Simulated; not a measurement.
# Phonons of Pt, coloured by their Grüneisen parameters

Pt, cubic, space group Fm3̄m (No. 225), a = 3.893 Å. Phonons computed with LDA from force constants that density-functional perturbation theory gave on 4 × 4 × 4 wavevectors (a plane-wave cutoff of 420 eV and 20 × 20 × 20 k-points).

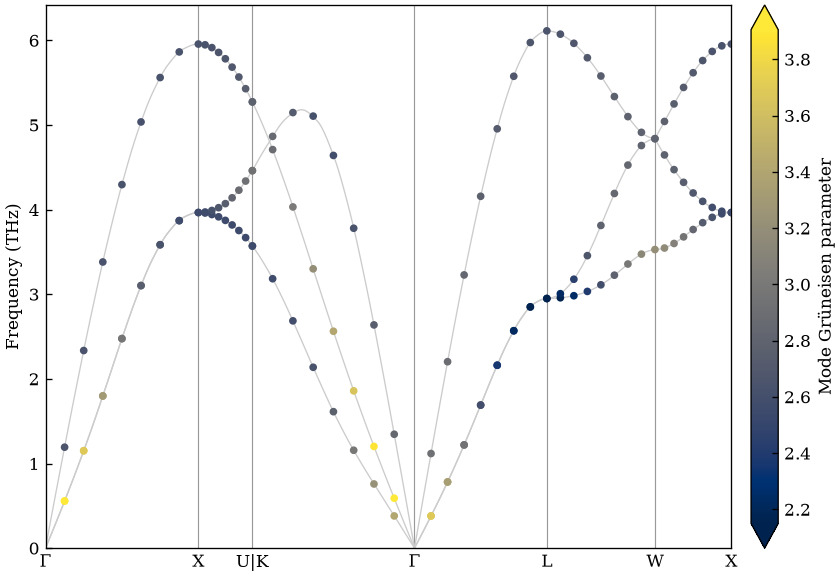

The Grüneisen parameter of a mode, −d ln ω / d ln V, tells how its frequency responds to a change of volume; here it comes from phonons at 98.5 and 101.5 % of the volume. Apart from Γ itself it runs on this path from 2.13 (at L, 2.95 THz) to 4.06 (between Γ and K, about 13 % of the way from Γ, 0.59 THz). All the modes shown soften when the crystal expands.

The run (DFPT phonons, LDA, Pt, 1 atom, k-mesh 20×20×20, cutoff 420 eV, q-mesh 4×4×4) took 76 s on 8 threads of Arm Neoverse V2, shared host.
